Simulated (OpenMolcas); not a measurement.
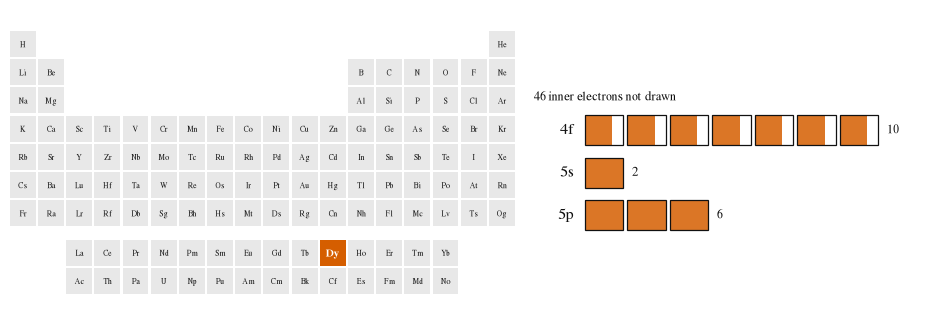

**Figure 1.** Left, the place of dysprosium in the periodic table; right, the outer shells of the leading configuration of the lowest level: a box for each of the 2l + 1 orbitals, shaded by the share of the shell that is filled, with the electron count at the right.

**Multiconfigurational calculation: Dy²⁺ (part 1 of 2)**

System: Dy²⁺, among 6 point charges of −0.5 e at 2.5 Å, trigonal antiprism (D3d), axial distortion 1.11, whose field is part of the energies.
Method: state-averaged CASSCF, active space 10 electrons in the shell 4f, basis ANO-RCC-VDZP, DKH2 scalar Hamiltonian, spin-orbit coupling by RASSI with atomic mean-field integrals (OpenMolcas).

### The input
```
&GATEWAY
Coord
1

Dy 0.0 0.0 0.0
Basis=ANO-RCC-VDZP
Group=XYZ
NoMove
AngMom=0.0 0.0 0.0
AMFI
XField
3 Angstrom 0
0.000000 2.181379 1.221305 -0.500000
1.889130 -1.090690 1.221305 -0.500000
1.889130 1.090690 -1.221305 -0.500000
&SEWARD
&RASSCF
FileOrb=start.orb
Symmetry=1
Spin=5
nActEl=10 0 0
Inactive=15 12
Ras2=0 7
CIRoot=35 35 1
SDav=35
CIMx=300
Iter=120 100
PrWF=0.3
OrbListing=Nothing
MaxOrb=0
>>> COPY $Project.JobIph JOB001
&RASSCF
FileOrb=start.orb
Symmetry=1
Spin=3
nActEl=10 0 0
Inactive=15 12
Ras2=0 7
CIRoot=162 162 1
SDav=210
CIMx=300
Iter=120 100
PrWF=0.3
OrbListing=Nothing
MaxOrb=0
CIOnly
>>> COPY $Project.JobIph JOB002
&RASSCF
FileOrb=start.orb
Symmetry=1
Spin=1
nActEl=10 0 0
Inactive=15 12
Ras2=0 7
CIRoot=162 162 1
SDav=196
CIMx=300
Iter=120 100
PrWF=0.3
OrbListing=Nothing
MaxOrb=0
CIOnly
>>> COPY $Project.JobIph JOB003
&RASSI
NrOfJobIphs=3 33 106 31
1 2 3 4 5 6 7 8 9 10 11 12 13 14 15 16 17 18 19 20 21 22 23 24 25 26 27
28 29 30 31 32 33
1 2 3 4 5 6 7 8 9 10 11 12 13 14 15 16 17 18 19 20 21 22 23 24 25 26 27
28 29 30 31 32 33 34 35 36 37 38 39 40 41 42 43 44 45 46 47 48 49 50 51
52 53 54 55 56 57 58 59 60 61 62 63 64 65 66 67 68 69 70 71 72 73 74 75
76 77 78 79 80 81 82 83 84 85 86 87 88 89 90 91 92 93 94 95 96 97 98 99
100 101 102 103 104 105 106
1 2 3 4 5 6 7 8 9 10 11 12 13 14 15 16 17 18 19 20 21 22 23 24 25 26 27
28 29 30 31
IphNames
JOB001
JOB002
JOB003
EJob
SpinOrbit
DIPRint=1.0
SOCoupling=1000.0
Subsets=2
Property=9
'ANGMOM' 1 'ANGMOM' 2 'ANGMOM' 3 'MLTPL  1' 1 'MLTPL  1' 2 'MLTPL  1' 3
'AMFI' 1 'AMFI' 2 'AMFI' 3
SOProperty=3
'ANGMOM' 1 'ANGMOM' 2 'ANGMOM' 3
```

The file start.orb holds starting orbitals from an earlier step. A driver script formed the levels outside the program, from RASSI's spin-orbit matrix and the active-space energies, averaged over the components of each term or state.

Run as:
```bash
OMP_NUM_THREADS=1 MOLCAS_MEM=2252 MOLCAS_PROJECT=a pymolcas a.inp > a.log  # once for each step of the input, in one work folder
```

### Log (extracts)
```
--- SEWARD ---
Basis set label: DY.ANO-RCC...7S6P4D2F1G.

      Electronic valence basis set:
      ------------------
      Associated Effective Charge  66.000000 au
      Associated Actual Charge     66.000000 au
      Nuclear Model: Point charge

      Shell  nPrim  nBasis  Cartesian Spherical Contaminant
         s      25       7        X
         p      22       6        X
         d      15       4                 X
         f      11       2                 X
         g       4       1                 X
                  Relativistic Douglas-Kroll-Hess integrals:
                    - DKH order of Hamiltonian: 2
                    - DKH order of Properties : 0
                  Atomic mean-field integrals
--- RASSCF ---
Wave function specifications:
      -----------------------------

      Number of closed shell electrons          54
      Number of electrons in active shells      10
      Max number of holes in RAS1 space          0
      Max nr of electrons in RAS3 space          0
      Number of inactive orbitals               27
      Number of active orbitals                  7
      Number of secondary orbitals              34
      Spin quantum number                      2.0
      State symmetry                             1
Orbital specifications:
      -----------------------

      Symmetry species                           1   2
                                                ag  au
      Frozen orbitals                            0   0
      Inactive orbitals                         15  12
      Active orbitals                            0   7
      RAS1 orbitals                              0   0
      RAS2 orbitals                              0   7
      RAS3 orbitals                              0   0
      Secondary orbitals                        21  13
      Deleted orbitals                           0   0
      Number of basis functions                 36  32
      Number of CSFs                            35
      Number of root(s) required                35
      Iter CI   SX   CI       RASSCF       Energy    max ROT     max BLB   max BLB  Level Ln srch  Step   QN
          iter iter root      energy       change     param      element    value   shift minimum  type update
 Nr of preliminary CI iterations:   1
      Total energies have been shifted. Add               -12000.00 au
        1   1   11    0  -146.95238207    0.00E+00  -3.04E-02   16  29 2 -1.11E-01*  0.02   0.00    SX    NO
        2   1   10    0  -146.94770044    4.68E-03* -3.55E-02   13  26 2  1.35E-01*  0.00   0.00    SX    NO
        3   1   10    0  -146.93652430    1.12E-02*  4.43E-02   16  29 2 -1.66E-01*  0.08   0.00    SX    NO
        4   1   10    0  -146.92035033    1.62E-02*  5.34E-02   17  30 2  2.09E-01*  0.00   0.00    SX    NO
        5   1   10    0  -146.90025836    2.01E-02*  3.48E-02   16  29 2 -2.42E-01*  0.14   0.45    SX   YES
        6   1   10    0  -146.96549712   -6.52E-02*  6.20E-03   14  27 2  4.85E-02*  0.00   0.84    QN   YES
        7   1    9    0  -146.96809403   -2.60E-03* -5.37E-04   17  30 2 -3.78E-03*  0.00   0.93    QN   YES
        8   1    7    0  -146.96811264   -1.86E-05* -4.68E-05   14  22 1  1.24E-04*  0.00   1.00    QN   YES
        9   1    6    0  -146.96811267   -2.77E-08*  1.08E-05   12  22 2 -1.21E-05   0.00   1.05    QN   YES
       10   1    4    0  -146.96811267   -4.40E-10   1.86E-06   11  24 1  2.25E-06   0.00   0.89    QN   YES
      Convergence after 10 iterations
       11   1    4    0  -146.96811267   -2.00E-11   1.86E-06   10  18 1 -2.22E-07   0.00   0.89    QN   YES
      Natural orbitals and occupation numbers for root  1
      sym 2:   1.202047   1.248312   1.663536   1.793843   1.663538   1.248308   1.180416
      Natural orbitals and occupation numbers for root  2
      sym 2:   1.062077   1.622975   1.796903   1.340390   1.187809   1.427045   1.562801
      Natural orbitals and occupation numbers for root  3
      sym 2:   1.196300   1.081670   1.353991   1.799744   1.583290   1.637088   1.347917
::    RASSCF root number  1 Total energy: -12147.04317740
::    RASSCF root number  2 Total energy: -12147.04315232
::    RASSCF root number  3 Total energy: -12147.04315232
::    RASSCF root number  4 Total energy: -12147.04311946
::    RASSCF root number  5 Total energy: -12147.04311946
::    RASSCF root number  6 Total energy: -12147.04311923
::    RASSCF root number  7 Total energy: -12147.04288589
::    RASSCF root number  8 Total energy: -12147.04282467
::    RASSCF root number  9 Total energy: -12147.04282467
::    RASSCF root number 10 Total energy: -12147.04262071
::    RASSCF root number 11 Total energy: -12147.04262071
::    RASSCF root number 12 Total energy: -12147.04241841
::    RASSCF root number 13 Total energy: -12147.04241698
::    RASSCF root number 14 Total energy: -12146.96874944
::    RASSCF root number 15 Total energy: -12146.96866253
::    RASSCF root number 16 Total energy: -12146.96822397
::    RASSCF root number 17 Total energy: -12146.96822397
::    RASSCF root number 18 Total energy: -12146.96812691
::    RASSCF root number 19 Total energy: -12146.96773476
::    RASSCF root number 20 Total energy: -12146.96773476
::    RASSCF root number 21 Total energy: -12146.96757201
::    RASSCF root number 22 Total energy: -12146.92580485
::    RASSCF root number 23 Total energy: -12146.92580485
::    RASSCF root number 24 Total energy: -12146.92571441
::    RASSCF root number 25 Total energy: -12146.92535842
::    RASSCF root number 26 Total energy: -12146.92535842
::    RASSCF root number 27 Total energy: -12146.92522022
::    RASSCF root number 28 Total energy: -12146.92512795
::    RASSCF root number 29 Total energy: -12146.92512795
::    RASSCF root number 30 Total energy: -12146.92489499
--- RASSCF ---
Wave function specifications:
      -----------------------------

      Number of closed shell electrons          54
      Number of electrons in active shells      10
      Max number of holes in RAS1 space          0
      Max nr of electrons in RAS3 space          0
      Number of inactive orbitals               27
      Number of active orbitals                  7
      Number of secondary orbitals              34
      Spin quantum number                      1.0
      State symmetry                             1
Orbital specifications:
      -----------------------

      Symmetry species                           1   2
                                                ag  au
      Frozen orbitals                            0   0
      Inactive orbitals                         15  12
      Active orbitals                            0   7
      RAS1 orbitals                              0   0
      RAS2 orbitals                              0   7
      RAS3 orbitals                              0   0
      Secondary orbitals                        21  13
      Deleted orbitals                           0   0
      Number of basis functions                 36  32
      Number of CSFs                           210
      Number of root(s) required               162
      Iter CI   SX   CI       RASSCF       Energy    max ROT     max BLB   max BLB  Level Ln srch  Step   QN
          iter iter root      energy       change     param      element    value   shift minimum  type update
 Nr of preliminary CI iterations:   1
        1   1    0    0-12146.86692615    0.00E+00   0.00E+00   18  31 2 -9.18E-03*  0.00   0.00    SX    NO
      Natural orbitals and occupation numbers for root  1
      sym 2:   1.396848   1.413955   1.469203   1.430790   1.468747   1.414007   1.406450
      Natural orbitals and occupation numbers for root  2
      sym 2:   1.396848   1.414014   1.468748   1.430790   1.469202   1.413947   1.406450
      Natural orbitals and occupation numbers for root  3
      sym 2:   1.409153   1.439852   1.411596   1.473752   1.411596   1.439852   1.414199
::    RASSCF root number  1 Total energy: -12146.95426754
::    RASSCF root number  2 Total energy: -12146.95426754
::    RASSCF root number  3 Total energy: -12146.95425863
::    RASSCF root number  4 Total energy: -12146.95425841
::    RASSCF root number  5 Total energy: -12146.95424830
::    RASSCF root number  6 Total energy: -12146.95424830
::    RASSCF root number  7 Total energy: -12146.95422247
::    RASSCF root number  8 Total energy: -12146.95422247
::    RASSCF root number  9 Total energy: -12146.95419113
::    RASSCF root number 10 Total energy: -12146.95418916
::    RASSCF root number 11 Total energy: -12146.95416080
::    RASSCF root number 12 Total energy: -12146.95416080
::    RASSCF root number 13 Total energy: -12146.95413955
::    RASSCF root number 14 Total energy: -12146.95413955
::    RASSCF root number 15 Total energy: -12146.95413177
::    RASSCF root number 16 Total energy: -12146.92974879
::    RASSCF root number 17 Total energy: -12146.92972154
::    RASSCF root number 18 Total energy: -12146.92972154
::    RASSCF root number 19 Total energy: -12146.92964745
::    RASSCF root number 20 Total energy: -12146.92964745
::    RASSCF root number 21 Total energy: -12146.92956153
::    RASSCF root number 22 Total energy: -12146.92945815
::    RASSCF root number 23 Total energy: -12146.92929653
::    RASSCF root number 24 Total energy: -12146.92929653
::    RASSCF root number 25 Total energy: -12146.92895465
::    RASSCF root number 26 Total energy: -12146.92895465
::    RASSCF root number 27 Total energy: -12146.92011183
::    RASSCF root number 28 Total energy: -12146.92011183
::    RASSCF root number 29 Total energy: -12146.92011077
::    RASSCF root number 30 Total energy: -12146.92006004
--- RASSCF ---
Wave function specifications:
      -----------------------------

      Number of closed shell electrons          54
      Number of electrons in active shells      10
      Max number of holes in RAS1 space          0
      Max nr of electrons in RAS3 space          0
      Number of inactive orbitals               27
      Number of active orbitals                  7
      Number of secondary orbitals              34
      Spin quantum number                      0.0
      State symmetry                             1
Orbital specifications:
      -----------------------

      Symmetry species                           1   2
                                                ag  au
      Frozen orbitals                            0   0
      Inactive orbitals                         15  12
      Active orbitals                            0   7
      RAS1 orbitals                              0   0
      RAS2 orbitals                              0   7
      RAS3 orbitals                              0   0
      Secondary orbitals                        21  13
      Deleted orbitals                           0   0
      Number of basis functions                 36  32
      Number of CSFs                           196
      Number of root(s) required               162
      Iter CI   SX   CI       RASSCF       Energy    max ROT     max BLB   max BLB  Level Ln srch  Step   QN
          iter iter root      energy       change     param      element    value   shift minimum  type update
 Nr of preliminary CI iterations:   1
        1   1    0    0-12146.79179868    0.00E+00   0.00E+00   18  31 2 -1.60E-02*  0.00   0.00    SX    NO
      Natural orbitals and occupation numbers for root  1
      sym 2:   1.218815   1.490269   1.356549   1.863356   1.356549   1.490489   1.223972
      Natural orbitals and occupation numbers for root  2
      sym 2:   1.218815   1.490489   1.356549   1.863356   1.356549   1.490269   1.223972
      Natural orbitals and occupation numbers for root  3
      sym 2:   1.307143   1.315578   1.818560   1.106945   1.818008   1.307163   1.326602
::    RASSCF root number  1 Total energy: -12146.90055676
::    RASSCF root number  2 Total energy: -12146.90055676
::    RASSCF root number  3 Total energy: -12146.90037180
::    RASSCF root number  4 Total energy: -12146.90037180
::    RASSCF root number  5 Total energy: -12146.90014051
::    RASSCF root number  6 Total energy: -12146.90013866
::    RASSCF root number  7 Total energy: -12146.89993910
::    RASSCF root number  8 Total energy: -12146.89993910
::    RASSCF root number  9 Total energy: -12146.89980216
::    RASSCF root number 10 Total energy: -12146.89980216
::    RASSCF root number 11 Total energy: -12146.89974600
::    RASSCF root number 12 Total energy: -12146.89965971
::    RASSCF root number 13 Total energy: -12146.89964295
::    RASSCF root number 14 Total energy: -12146.89964295
::    RASSCF root number 15 Total energy: -12146.89962525
::    RASSCF root number 16 Total energy: -12146.89962525
::    RASSCF root number 17 Total energy: -12146.89961903
::    RASSCF root number 18 Total energy: -12146.88390764
::    RASSCF root number 19 Total energy: -12146.88387738
::    RASSCF root number 20 Total energy: -12146.88387738
::    RASSCF root number 21 Total energy: -12146.88350806
::    RASSCF root number 22 Total energy: -12146.88350806
::    RASSCF root number 23 Total energy: -12146.87182584
::    RASSCF root number 24 Total energy: -12146.87170018
::    RASSCF root number 25 Total energy: -12146.87170018
::    RASSCF root number 26 Total energy: -12146.87146072
::    RASSCF root number 27 Total energy: -12146.87146072
::    RASSCF root number 28 Total energy: -12146.87125451
::    RASSCF root number 29 Total energy: -12146.87107823
::    RASSCF root number 30 Total energy: -12146.87051614
```

(Continued in part 2.) Outcome of the run: converged.

The OpenMolcas run behind this needed 65 s (wall time) on one thread of Arm Neoverse V2. The host was shared with other jobs.
